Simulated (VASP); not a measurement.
## Single-point calculation, with input and output: Si7C

Si7C (defect cell, 8 atoms in the cell), computed with Kohn-Sham DFT of a periodic cell, PBE, VASP PAW PBE potentials, recommended, no spin polarisation (VASP 6.6.1).

The structure derives from a Materials Project entry. It belongs to a series of runs on one base structure; here: grid = ENCUT=400 dk=0.45 cell=2x2x1 ISMEAR=0 SIGMA=0.05 LREAL=Auto EDIFF=1e-06.

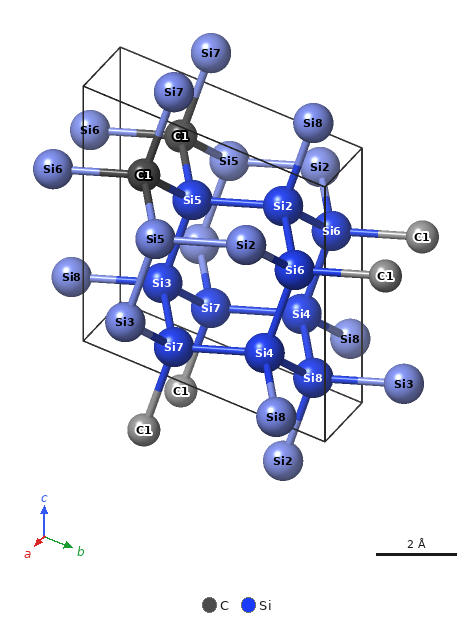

Figure 1. The structure (ball-and-stick view of the reduced cell, seen slightly off an axis; neighbours outside the cell are drawn fainter; atoms are numbered from 1 in the order of the input). Near neighbours in the crystal (not all of them lie inside the picture): C has 4 Si at 2.36 Å; Si has 4 Si at 2.36 Å; Si has 2 C at 2.36 Å and 2 Si at 2.36 Å; Si has 1 C at 2.36 Å and 3 Si at 2.36 Å.

**Key numbers**

- outcome: converged
- electrons treated: 32
- free energy: −43.8236 eV
- Fermi energy: 4.876 eV
- gap on the k-point mesh: 0.03 eV
- pressure: −7.48 GPa
- largest force (length of the vector): 2.701 eV/Å
- hardware: 1 thread of Intel Xeon (Granite Rapids), 128 GiB of memory available, shared host
- wall time: 58 s
- peak memory: 0.25 GiB

**Remarks**

Settings chosen away from the usual ones: grid = ENCUT=400 dk=0.45 cell=2x2x1 ISMEAR=0 SIGMA=0.05 LREAL=Auto EDIFF=1e-06. The settings depart from the standard set-up of this series, which can bear on the numbers.

**INCAR**
```
PREC = Accurate
ENCUT = 400
EDIFF = 1E-6
ISMEAR = 0
SIGMA = 0.05
LREAL = Auto
LASPH = True
NELM = 120
ALGO = Fast
ISIF = 2
LWAVE = False
LCHARG = False
GGA = PE
NBANDS = 24
```

**KPOINTS**
```
Automatic mesh
0
Gamma
  5 5 5
```

**POSCAR**
```
Si7C
1.0
    0.0000000000      5.4437023730      5.4437023730
    5.4437023730      0.0000000000      5.4437023730
    2.7218511865      2.7218511865      0.0000000000
C Si
1 7
Direct
    0.2500000000      0.2500000000      0.5000000000
    0.2500000000      0.7500000000      0.5000000000
    0.7500000000      0.2500000000      0.5000000000
    0.7500000000      0.7500000000      0.5000000000
    0.3750000000      0.3750000000      0.7500000000
    0.3750000000      0.8750000000      0.7500000000
    0.8750000000      0.3750000000      0.7500000000
    0.8750000000      0.8750000000      0.7500000000
```

Run as:
```bash
cat potpaw_PBE.64/C/POTCAR potpaw_PBE.64/Si/POTCAR > POTCAR
mpirun -np 1 vasp_std > vasp.out
```

**OSZICAR**
```
N       E                     dE             d eps       ncg     rms          rms(c)
DAV:   1     0.619721652324E+02    0.61972E+02   -0.10524E+04  1296   0.892E+02
DAV:   2    -0.390561911992E+02   -0.10103E+03   -0.94211E+02  1760   0.149E+02
DAV:   3    -0.447161409028E+02   -0.56599E+01   -0.55612E+01  1720   0.334E+01
DAV:   4    -0.448594795028E+02   -0.14334E+00   -0.14302E+00  1712   0.620E+00
DAV:   5    -0.448630196494E+02   -0.35401E-02   -0.35382E-02  1720   0.919E-01    0.936E+00
RMM:   6    -0.440213046910E+02    0.84171E+00   -0.23451E+00  1427   0.476E+00    0.545E+00
RMM:   7    -0.438533900181E+02    0.16791E+00   -0.32454E-01  1364   0.254E+00    0.300E+00
RMM:   8    -0.438214274373E+02    0.31963E-01   -0.22518E-01  1461   0.200E+00    0.332E-01
RMM:   9    -0.438249331968E+02   -0.35058E-02   -0.69495E-02  1604   0.103E+00    0.317E-01
RMM:  10    -0.438236643366E+02    0.12689E-02   -0.78700E-03  1607   0.474E-01    0.204E-01
RMM:  11    -0.438234284519E+02    0.23588E-03   -0.43180E-03  1575   0.276E-01    0.712E-02
RMM:  12    -0.438235657117E+02   -0.13726E-03   -0.76153E-04  1592   0.154E-01    0.288E-02
RMM:  13    -0.438235653432E+02    0.36846E-06   -0.21657E-04  1812   0.687E-02    0.254E-02
RMM:  14    -0.438235624501E+02    0.28931E-05   -0.22296E-05  1734   0.236E-02    0.225E-02
RMM:  15    -0.438235579979E+02    0.44522E-05   -0.11314E-05  1532   0.136E-02    0.868E-03
RMM:  16    -0.438235576191E+02    0.37882E-06   -0.35577E-06  1328   0.868E-03
   1 F= -.43823558E+02 E0= -.43823283E+02  d E =-.549994E-03
```

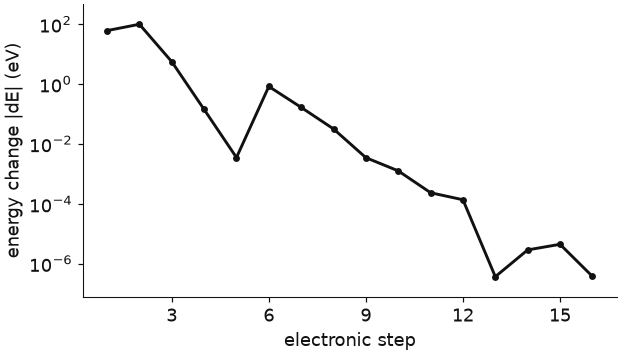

Figure 2. Convergence of the self-consistent field: energy change |dE| against the electronic step. It takes 16 electronic steps. The density is held fixed in the first few steps, and dE rises again when its update begins.

**Parts of OUTCAR**
```
PREC = Accurate
   ENCUT = 400
   EDIFF = 1E-6
   ISMEAR = 0
   LREAL = Auto
   LASPH = True
   NELM = 120
   ISIF = 2
   GGA = PE

 Found     27 irreducible k-points:

 Following reciprocal coordinates:
            Coordinates               Weight
  0.000000  0.000000  0.000000      1.000000
  0.200000  0.000000  0.000000      4.000000
  0.400000  0.000000  0.000000      4.000000
  0.200000  0.200000  0.000000      2.000000
  0.400000  0.200000  0.000000      4.000000
 -0.400000  0.200000  0.000000      4.000000
   k-points           NKPTS =     27   k-points in BZ     NKDIM =     27   number of bands    NBANDS=     24
   number of dos      NEDOS =    301   number of ions     NIONS =      8
   total plane-waves  NPLWV =  70000
   dimension x,y,z NGX =    50 NGY =   50 NGZ =   28
   dimension x,y,z NGXF=   100 NGYF=  100 NGZF=   56
   ions per type =               1   7
   NGX,Y,Z   is equivalent  to a cutoff of  10.80, 10.80, 12.09 a.u.
   NGXF,Y,Z  is equivalent  to a cutoff of  21.59, 21.59, 24.19 a.u.
 SYSTEM =  unknown system
   PREC   = accura    normal or accurate (medium, high low for compatibility)
   ISTART =      0    job   : 0-new  1-cont  2-samecut
   ICHARG =      2    charge: 1-file 2-atom 10-const
   ISPIN  =      1    spin polarized calculation?
   LNONCOLLINEAR =      F non collinear calculations
   LSORBIT =      F    spin-orbit coupling
   LASPH  =      T    aspherical Exc in radial PAW
   ENCUT  =  400.0 eV  29.40 Ry    5.42 a.u.  12.55 12.55  6.28*2*pi/ulx,y,z
   NELM   =    120;   NELMIN=  2; NELMDL= -5     # of ELM steps
   EDIFF  = 0.1E-05   stopping-criterion for ELM
   LREAL  =      T    real-space projection
   EDIFFG = 0.1E-04   stopping-criterion for IOM
   NSW    =      0    number of steps for IOM
   IBRION =     -1    ionic relax: 0-MD 1-quasi-New 2-CG
   NFREE  =      0    steps in history (QN), initial steepest desc. (CG)
   ISIF   =      2    stress and relaxation
   ISYM   =      2    0-nonsym 1-usesym 2-fastsym
   POTIM  = 0.5000    time-step for ionic-motion
   TEBEG  =    0.0;   TEEND  =   0.0 temperature during run
   PSTRESS=    0.0 pullay stress
   NELECT =      32.0000    total number of electrons
   NUPDOWN=      -1.0000    fix difference up-down
   EMIN   =  10.00;   EMAX   =-10.00  energy-range for DOS
   EFERMI =   0.00;   METHOD = LEGACY
   ISMEAR =     0;   SIGMA  =   0.05  broadening in eV -4-tet -1-fermi 0-gaus
   EFERMI_NEDOS =   21; number of points for ismear=-14 and -15
   IALGO  =     68    algorithm
   IMIX   =      4    mixing-type and parameters
     AMIX     =   0.40;   BMIX     =  1.00
     AMIX_MAG =   1.60;   BMIX_MAG =  1.00
  volume/ion in A,a.u.               =      20.16       136.08
  Fermi-wavevector in a.u.,A,eV,Ry     =   0.954766  1.804247 12.402783  0.911579
  Thomas-Fermi vector in A             =   2.083543
   LORBIT       =      0    0 simple, 1 ext, 2 COOP (PROOUT), +10 PAW based schemes
   GGA     = PE    functional components
   LHFCALC =     F    Hartree Fock is set to
   AEXX    =    0.0000 exact exchange contribution
   IVDW    =     0    specifies the selected vdW correction
   LEPSILON=     F    determine dielectric tensor
   LRPA    =     F    only Hartree local field effects (RPA)
 non-spin polarized calculation
 RMM-DIIS sequential band-by-band and
 Gauss-broadening in eV      SIGMA  =   0.05
  energy-cutoff  :      400.00
  volume of cell :      161.32
 maximum number of plane-waves:      2973
 NGX is ok and might be reduce to    50
   NGX = 25   NGY = 25   NGZ = 13

 number of electron      32.0000000 magnetization

 Free energy of the ion-electron system (eV)
  ---------------------------------------------------
  ext. energy  EPLUGINS =         0.00000000
  ---------------------------------------------------
  free energy    TOTEN  =       -43.82355762 eV

  energy without entropy =      -43.82300763  energy(sigma->0) =      -43.82328262

 E-fermi :   4.8760     XC(G=0):  -9.2012     alpha+bet :-11.0288

 val. band max:        4.8552789081   @ k =   0.0000   0.0000   0.0000
 cond. band min:       4.8816054084   @ k =   0.0000   0.0000   0.0000
 fundamental gap:      0.0263265003
 Fermi energy:         4.8760493262

 k-point     1 :       0.0000    0.0000    0.0000
  band No.  band energies     occupation
      1      -6.8473      2.00000
      2      -4.8435      2.00000
      3      -4.5684      2.00000
      4      -3.2286      2.00000
      5      -2.6431      2.00000
      6      -1.9446      2.00000
      7      -1.6627      2.00000
      8       2.2627      2.00000
      9       2.2812      2.00000
     10       3.7584      2.00000
     11       3.7857      2.00000
     12       3.7916      2.00000
     13       3.7975      2.00000
     14       4.7023      2.00000
     15       4.8408      1.68179
     16       4.8553      1.44312
     17       4.8816      0.87513
     18       5.9931      0.00000
     19       6.2798      0.00000
     20       6.7387      0.00000
     21       7.5894      0.00000
     22       7.6191      0.00000
     23       7.6416      0.00000
     24       7.7781      0.00000

 k-point     2 :       0.2000    0.0000    0.0000
  band No.  band energies     occupation
      1      -6.7227      2.00000
      2      -5.1219      2.00000
      3      -4.6337      2.00000
      4      -3.6321      2.00000
      5      -2.2092      2.00000
      6      -1.6697      2.00000
      7      -1.1473      2.00000
      8       1.8995      2.00000
      9       2.3655      2.00000
     10       3.0031      2.00000
     11       3.5728      2.00000
     12       3.6806      2.00000
     13       3.8473      2.00000
     14       3.8565      2.00000
     15       4.6832      2.00000
     16       4.7134      2.00000
     17       5.3477      0.00000
     18       6.1401      0.00000
     19       6.9060      0.00000
     20       7.0705      0.00000
     21       7.4780      0.00000
     22       7.8502      0.00000
     23       7.8542      0.00000
     24       8.3080      0.00000

 k-point     3 :       0.4000    0.0000    0.0000
  band No.  band energies     occupation
      1      -6.3567      2.00000
      2      -5.7818      2.00000
      3      -4.5206      2.00000
      4      -4.0599      2.00000
      5      -1.8158      2.00000
      6      -1.2761      2.00000
      7       0.1728      2.00000
      8       1.4681      2.00000
      9       1.9544      2.00000
     10       2.0581      2.00000
     11       2.6574      2.00000
     12       3.1192      2.00000
     13       4.0343      2.00000
     14       4.0475      2.00000
     15       4.3715      2.00000
     16       4.3841      2.00000
     17       5.8319      0.00000
     18       6.4623      0.00000
     19       6.9283      0.00000
     20       7.1247      0.00000
     21       8.1595      0.00000
     22       8.1960      0.00000
     23       8.3397      0.00000
     24       8.7154      0.00000

 k-point     4 :       0.2000    0.2000    0.0000
  band No.  band energies     occupation
      1      -6.6808      2.00000
      2      -4.9332      2.00000
      3      -4.6621      2.00000
      4      -4.2727      2.00000
      5      -1.8540      2.00000
      6      -1.3000      2.00000
      7      -1.2036      2.00000
      8       2.4131      2.00000
      9       2.4287      2.00000
     10       2.8218      2.00000
     11       2.9949      2.00000
     12       3.7468      2.00000
     13       3.7553      2.00000
     14       3.8033      2.00000
     15       4.3754      2.00000
     16       4.3889      2.00000
     17       5.3636      0.00000
     18       6.3320      0.00000
     19       6.6858      0.00000
     20       7.2825      0.00000
     21       7.2832      0.00000
     22       8.2266      0.00000
     23       8.2301      0.00000
     24       8.5265      0.00000

 k-point     5 :       0.4000    0.2000    0.0000
  band No.  band energies     occupation
      1      -6.3940      2.00000
      2      -5.4568      2.00000
      3      -4.8292      2.00000
      4      -4.2945      2.00000
      5      -1.7811      2.00000
      6      -0.7075      2.00000
      7      -0.1928      2.00000
      8       1.7172      2.00000
      9       2.2480      2.00000
     10       2.4900      2.00000
     11       2.6576      2.00000
     12       3.0169      2.00000
     13       3.3325      2.00000
     14       3.9731      2.00000
     15       4.0773      2.00000
     16       4.0963      2.00000
     17       5.8931      0.00000
     18       6.6862      0.00000
     19       7.1530      0.00000
     20       7.2771      0.00000
     21       7.5002      0.00000
     22       8.1552      0.00000
     23       8.4993      0.00000
     24       8.8379      0.00000

 k-point     6 :      -0.4000    0.2000    0.0000
  band No.  band energies     occupation
      1      -6.0779      2.00000
      2      -5.8842      2.00000
      3      -5.1256      2.00000
      4      -3.7723      2.00000
      5      -1.9943      2.00000
      6      -0.4988      2.00000
      7       0.6585      2.00000
      8       0.9494      2.00000
      9       1.5168      2.00000
     10       2.4673      2.00000
     11       2.8496      2.00000
     12       3.0886      2.00000
     13       3.2812      2.00000
     14       3.6948      2.00000
     15       3.7005      2.00000
     16       4.4261      2.00000
     17       6.3441      0.00000
     18       6.6399      0.00000
     19       7.1065      0.00000
     20       7.4568      0.00000
     21       8.1073      0.00000
     22       8.3052      0.00000
     23       8.5351      0.00000
     24       8.9292      0.00000

 [... further k-points ...]

------------------------ aborting loop because EDIFF is reached ----------------------------------------

  FORCE on cell =-STRESS in cart. coord.  units (eV):
  Direction    XX          YY          ZZ          XY          YZ          ZX
  --------------------------------------------------------------------------------------
  -------------------------------------------------------------------------------------
  Total       -7.3457233     -7.3457233     -7.8879879      0.1806574      0.0000000      0.0000000
  in kB      -72.9561706    -72.9561706    -78.3418279      1.7942515      0.0000000      0.0000000
  external PRESSURE =     -74.7513897 kB  Pullay stress =       0.0000000 kB

 VOLUME and BASIS-vectors are now :
 -----------------------------------------------------------------------------
  energy-cutoff  :      400.00
  volume of cell :      161.32
      direct lattice vectors                 reciprocal lattice vectors
     0.000000000  5.443702373  5.443702373    -0.091849254  0.091849254  0.091849254
     5.443702373  0.000000000  5.443702373     0.091849254 -0.091849254  0.091849254
     2.721851186  2.721851186  0.000000000     0.183698507  0.183698507 -0.183698507

 POSITION                                       TOTAL-FORCE (eV/Angst)
 -----------------------------------------------------------------------------------
      2.72185      2.72185      2.72185        -0.000000     -0.000000      0.029822
      5.44370      2.72185      5.44370         0.132324     -0.132324      0.009147
      2.72185      5.44370      5.44370        -0.132324      0.132324      0.009147
      5.44370      5.44370      8.16555         0.000000     -0.000000      0.105043
      4.08278      4.08278      4.08278         0.000000      0.000000     -2.701091
      6.80463      4.08278      6.80463         1.266186     -1.266186      1.281089
      4.08278      6.80463      6.80463        -1.266186      1.266186      1.281089
      6.80463      6.80463      9.52648         0.000000     -0.000000     -0.014245
 -----------------------------------------------------------------------------------
    total drift:                               -0.000000     -0.000000     -0.002528

  FREE ENERGIE OF THE ION-ELECTRON SYSTEM (eV)
  ---------------------------------------------------
  free  energy   TOTEN  =       -43.8235576191 eV

  energy  without entropy=      -43.8230076251  energy(sigma->0) =      -43.82328262
```

**CONTCAR**
```
Si7C
   1.00000000000000
     0.0000000000000000    5.4437023729999998    5.4437023729999998
     5.4437023729999998    0.0000000000000000    5.4437023729999998
     2.7218511864999999    2.7218511864999999    0.0000000000000000
  C               Si
     1     7
Direct
     0.2500000000000000    0.2500000000000000    0.5000000000000000
     0.2500000000000000    0.7500000000000000    0.5000000000000000
     0.7500000000000000    0.2500000000000000    0.5000000000000000
     0.7500000000000000    0.7500000000000000    0.5000000000000000
     0.3750000000000000    0.3750000000000000    0.7500000000000000
     0.3750000000000000    0.8750000000000000    0.7500000000000000
     0.8750000000000000    0.3750000000000000    0.7500000000000000
     0.8750000000000000    0.8750000000000000    0.7500000000000000

  0.00000000E+00  0.00000000E+00  0.00000000E+00
  0.00000000E+00  0.00000000E+00  0.00000000E+00
  0.00000000E+00  0.00000000E+00  0.00000000E+00
  0.00000000E+00  0.00000000E+00  0.00000000E+00
  0.00000000E+00  0.00000000E+00  0.00000000E+00
  0.00000000E+00  0.00000000E+00  0.00000000E+00
  0.00000000E+00  0.00000000E+00  0.00000000E+00
  0.00000000E+00  0.00000000E+00  0.00000000E+00
```
